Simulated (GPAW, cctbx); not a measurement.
# LiNbO3: deformation density and structure factors from DFT

Aim: compute the bonding part of the density of LiNbO3, find which reflections carry it, and see how it biases an ordinary refinement.

**Measured cell.** a = 5.14642 Å, c = 13.843 Å, by synchrotron powder XRD, Rietveld (“Investigation of the Defect Structure of Congruent and Fe-Doped LiNbO3 Powders Synthesized by the Combustion Method”, 2017, pmc:5506989).

The start was typed in with rough parameters and relaxed. All numbers below are calculated, apart from the measured values cited.

## Step 1: Find the equilibrium geometry

The density hangs on the geometry, so cell and atoms are relaxed first, with the symmetry held. The cutoff is set higher than for the density because stress converges slowly with plane waves.

Settings: GPAW 26.7.0, PBE, 900 eV, 5×5×5 k-points, Fermi–Dirac width 0.05 eV, BFGS to 0.03 eV/Å.

```text
cell
1.0
    -2.600000000    4.503332100    0.000000000
    -5.200000000    0.000000000    0.000000000
    -2.600000000    1.501110700    4.666666667
O Li Nb
6 2 2
Direct
0.220000000 0.612000000 0.308000000
0.112000000 0.720000000 0.808000000
0.360000000 0.112000000 0.808000000
0.612000000 0.860000000 0.308000000
0.860000000 0.220000000 0.308000000
0.720000000 0.360000000 0.808000000
0.280000000 0.280000000 0.160000000
0.780000000 0.780000000 0.660000000
0.000000000 0.000000000 0.000000000
0.500000000 0.500000000 0.500000000
```

```console
$ OMP_NUM_THREADS=1 mpirun -n 8 gpaw python run.py > gpaw.log
```

```text
BFGS:    0      -81.742217        0.465444
BFGS:    1      -81.763562        0.321316
BFGS:    2      -81.780863        0.070677
BFGS:    3      -81.781451        0.045505
BFGS:    4      -81.781625        0.044761
BFGS:    5      -81.782764        0.031948
BFGS:    6      -81.783040        0.021976
cell  5.1943 5.1943 5.5448  62.07 62.07 60.00
volume 108.975 A^3, largest force 0.022 eV/A, largest stress 0.24 GPa
```

After 6 steps the volume has changed by -0.3 % and the energy by -0.041 eV; the largest stress left is 0.24 GPa. It took 2.3 min on 8 cores of Arm Neoverse V2 (shared host), peak memory 2.8 GiB.

Relaxed structure: R3c (no. 161), a = 5.1943 Å, b = 5.1943 Å, c = 13.9912 Å, α = 90.00°, β = 90.00°, γ = 120.00°.

```csv
atom,mult.,x,y,z
Nb1,6,2/3,1/3,0.3324
O1,18,0.2833,0.3253,0.1034
Li1,6,2/3,1/3,0.0520
```

The relaxed a is +0.9 % from the measured value and c +1.1 %; the calculation has no thermal expansion or zero-point motion.

## Step 2: Density and charge transfer

X-rays see the whole electron density, so the PAW density is rebuilt with its core regions. Subtracting spherical free atoms from the same code cancels the cores and leaves the deformation density Δρ, the part due to bonding.

Settings: PBE, 550 eV, 5×5×5 k-points, Fermi–Dirac width 0.05 eV; primitive cell of 10 atoms.

```console
$ OMP_NUM_THREADS=1 mpirun -n 8 gpaw python run.py > gpaw.log
```

```text
|iter:   1|       0s |  -97.539915 | +0.10 |       |
|iter:   2|       1s |  -92.619492 | -1.17 | -0.72 |
|iter:   3|       2s |  -80.990731 | +0.29 | -0.78 |
...
|iter:   8|       6s |  -80.622857c| -5.78 | -3.38 |
|iter:   9|       7s |  -80.622863c| -6.25 | -3.73 |
|iter:  10|       8s |  -80.622863c| -7.49c| -4.62c|
```

```text
grid (60, 60, 60)  electrons 136.000  moved by bonding 2.925 e
deformation density beyond 0.5 A of the nuclei: max 0.369, min -0.270 e/A^3
atom        x       y       z   Voronoi charge  moment
Nb1    0.0009  0.0009  0.9972      0.888       0.00
Nb2    0.5009  0.5009  0.4972      0.888       0.00
O 3    0.2220  0.6133  0.3102     -0.354       0.00
O 4    0.1133  0.7220  0.8102     -0.354       0.00
O 5    0.3546  0.1133  0.8102     -0.354       0.00
O 6    0.6133  0.8546  0.3102     -0.354       0.00
O 7    0.8546  0.2220  0.3102     -0.354       0.00
O 8    0.7220  0.3546  0.8102     -0.354       0.00
Li9    0.2813  0.2813  0.1561      0.174       0.00
Li10   0.7813  0.7813  0.6561      0.174       0.00
mean inner potential of superposed free atoms 17.788 V
total magnetic moment 0.000 muB
```

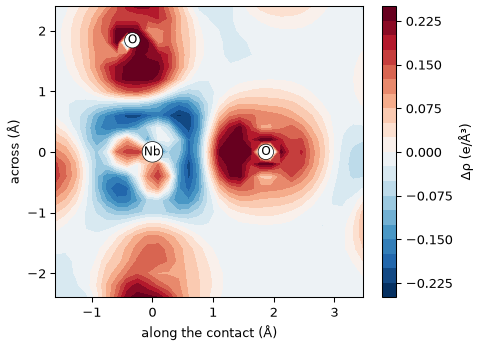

Deformation density in a plane through the shortest contact of the Nb atom at the origin; red gains electrons, blue loses them.

O gains most (-0.35 e) and Nb loses most (+0.89 e); O is the most electronegative element, but the order of the others doesn't follow electronegativity. Such charges fall far short of formal ones, since overlapping free atoms already put density on their neighbours. Along the shortest contact from the Nb atom at the map's origin, Nb–O at 1.87 Å, Δρ is +0.06 e/Å³ at the midpoint and highest, +0.36, 1.34 Å from Nb (points within 0.5 Å of a nucleus left out): little sits at the middle, as in a polar contact, whose build-up shifts to the more electronegative atom. At the midpoints of other shortest contacts it is +0.04 (O–Li, 2.10 Å), -0.02 (O–O, 2.76 Å) and -0.04 (Nb–Li, 3.07 Å) e/Å³. Point values carry grid noise of about 0.01 e/Å³. The run needed 10 iterations, 17 s.

## Step 3: From the density to structure factors

The Fourier components of Δρ, added to those of the free atoms, give the static X-ray structure factors; the Mott–Bethe relation turns them into the Fourier components V of the potential that fast electrons feel.

```text
static structure factors of the conventional cell: F in electrons, V (Mott-Bethe) in volts
   h  k  l      d  |F| table  |F| free   |F| DFT   change   |V| free  |V| DFT  change %
   1  0 -2  3.7837   221.279   221.096   219.518   -1.578     5.767    6.075      5.3
   1  0  4  2.7613   192.204   192.197   189.921   -2.276     5.010    5.245      4.7
   1  1  0  2.5971   158.531   158.708   154.545   -4.163     3.632    4.025     10.8
   0  0  6  2.3319   131.467   131.542   129.125   -2.417     2.544    2.569      1.0
   1  1  3  2.2690    75.101    74.630    78.588    3.957     2.823    2.537    -10.1
   2  0  2  2.1412   143.345   143.391   140.738   -2.653     2.334    2.503      7.2
   2  0 -4  1.8918   210.192   209.893   210.737    0.844     4.887    4.844     -0.9
   1  1  6  1.7351   193.426   193.290   194.152    0.862     4.220    4.180     -0.9
   2  1  1  1.6878    27.156    27.070    27.844    0.774     1.015    0.984     -3.0
   2  1 -2  1.6521   158.436   158.502   158.571    0.069     2.798    2.795     -0.1
   1  0 -8  1.6300   162.627   162.665   162.539   -0.126     3.001    3.005      0.1
   2  1  4  1.5292   167.147   167.240   167.346    0.106     3.093    3.089     -0.1
   3  0  0  1.4995   217.082   217.140   217.480    0.340     4.925    4.914     -0.2
   2  1 -5  1.4530    23.312    23.303    24.305    1.002     0.864    0.834     -3.4
```

The largest X-ray change is -4.16 e on 110, 2.6 % of |F|. For electrons V goes as (Z − F)/g², so a change of F counts against Z − F, which is small at low angle and wherever the atoms' terms cancel: |V| of 110 moves by +10.8 % (3.63 to 4.03 V) against -2.6 % in |F|. The tabulated Hartree–Fock atoms differ from the free DFT atoms by up to 0.47 e, so the choice of reference atom matters too.

## Step 4: Which functional?

The same geometry is run with other functionals, to see whether the bonding signal is larger than the spread between approximations. Free atoms are LDA for LDA and PBE otherwise; meta-GGAs and hybrids keep PBE cores. Any other changed setting is in the row's label.

| run | ΔF 110 (e) | ΔF 113 (e) | ΔF 202 (e) | q(O) (e) | moved (e) | time |
| --- | --- | --- | --- | --- | --- | --- |
| PBE | -4.163 | +3.957 | -2.653 | -0.354 | 2.925 | 17 s |
| LDA | -4.008 | +3.718 | -2.595 | -0.341 | 2.777 | 18 s |
| RPBE | -4.216 | +4.080 | -2.669 | -0.359 | 2.987 | 21 s |
| r2SCAN | -4.498 | +4.214 | -2.811 | -0.382 | 3.146 | 46 s |
| PBE 2×2×2 | -4.166 | +3.969 | -2.654 | -0.355 | 2.933 | 9.4 s |

At the base's settings ΔF(110) spans -4.498 to -4.008 e, a spread of 12 % of the PBE value; over the three listed reflections the spread is at most 13 %, so sign and size hold across the functionals. Times are from shared hosts.

## Step 5: What a spherical-atom refinement makes of it

Routine crystallography fits spherical atoms. To see the bias, intensities are simulated from tabulated atoms plus the DFT change ΔF, so that bonding alone can misfit (4576 reflections of the full sphere, merged to the counts below, to 0.45 Å, 1 % proportional noise plus counting noise, assumed isotropic U as listed, Δρ smeared by the mean U) and refined with cctbx over different ranges.

| range | data | R1 | GooF | U Nb1 (true 0.0038) | U O1 (true 0.0063) | U Li1 (true 0.0075) | largest shift (Å) | Δρ max, min (e/Å³) |
| --- | --- | --- | --- | --- | --- | --- | --- | --- |
| all data | 847 | 0.0049 | 1.39 | 0.0038 | 0.0063 | 0.0075 | 0.0020 | 0.24, -0.31 |
| low resolution, d > 0.84 | 133 | 0.0059 | 2.83 | 0.0038 | 0.0062 | 0.0080 | 0.0036 | 0.20, -0.21 |
| high order, d < 0.75 | 666 | 0.0044 | 0.90 | 0.0038 | 0.0062 | 0.0073 | 0.0006 | 0.14, -0.11 |
| occupancies free, d > 0.7 | 221 | 0.0052 | 1.87 | 0.0038 | 0.0077 | 0.0079 | 0.0025 | 0.18, -0.23 |

With all data GooF is 1.39, so the misfit of spherical atoms stands above the noise; the top residual peak lies 0.72 Å from O and 1.45 Å from Nb. No U is off by more than 3 s.u. at low resolution. With Nb1 held at 1 and the scale free, the other occupancies refine to O1 1.036(0.004) and Li1 0.999(0.031), on sites that are all full: they absorb part of the misfit, and only ratios to the fixed site mean anything.

## Step 6: Answer

Bonding moves 2.92 e in the primitive cell of LiNbO3 and changes the structure factors of the conventional cell in the table above by at most 4.16 e (110, 2.6 %), and among reflections above 2 % of the strongest by up to 5.3 % (113). The shortest bond, Nb–O, has Δρ = +0.06 e/Å³ at its midpoint, low for a shared bond; with the charge transfer this is a polar contact. At the base's settings ΔF(110) spans -4.498 to -4.008 e, a spread of 12 % of the PBE value; over the three listed reflections the spread is at most 13 %, so sign and size hold across the functionals. With all data GooF is 1.39, so the misfit of spherical atoms stands above the noise. Limits: static density, frozen cores, no spin–orbit coupling.

[Outputs are excerpts: Python notices, other lines and further rows are left out; steps that failed or that the build refused (PBEsol, TPSS) are not shown.]

[Logs are printed without paths, hosts, clocks, repeated set-up lines and the standing remarks that a program may print on its own settings, such as how far it seeks lower states.]
